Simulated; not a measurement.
# SnSe₂: ε₂ with and without spin–orbit coupling

SnSe₂ (space group P3̄m1, No. 164), with a = 3.811 Å and c = 6.136 Å. Both runs use PBE on 9 × 9 × 4 k-points, for independent particles; one adds spin–orbit coupling. The plot shows ε₂ for a field across the optic axis.

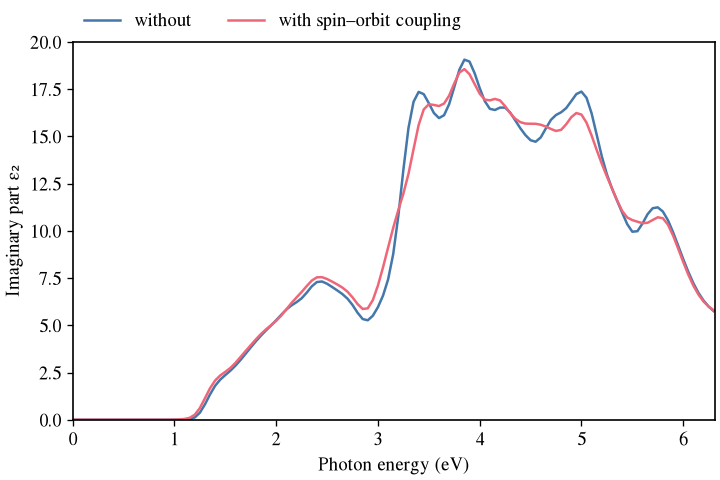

| run | smallest vertical gap (eV) | ε∞, field across the optic axis |
| --- | --- | --- |
| without | 1.10 | 11.70 |
| with spin–orbit coupling | 1.06 | 11.79 |

The coupling changes the smallest vertical gap by −0.04 eV. In the range drawn the two curves lie at most 13 % of the tallest peak apart. Small bumps can be left over from the k-mesh. Excitons are missing, so measured absorption is stronger near its onset. Local fields are left out. The smallest gap of all, 0.81 eV on the mesh, is indirect; the weak absorption that sets in there needs phonons and is missing here. PBE as a rule gives too small a gap.

Unless a measurement is named, the values are calculated.

What the underlying runs cost (SCF and optical response, SnSe2, 3 atoms, k-mesh 7×7×4, cutoff 420 eV, dense mesh 9×9×4), all on 4 threads of AMD EPYC 9R45 (Zen 5), shared host:

| level | wall time |
| --- | --- |
| PBE | 27 s |
| PBE, spin-orbit | 4.4 min |
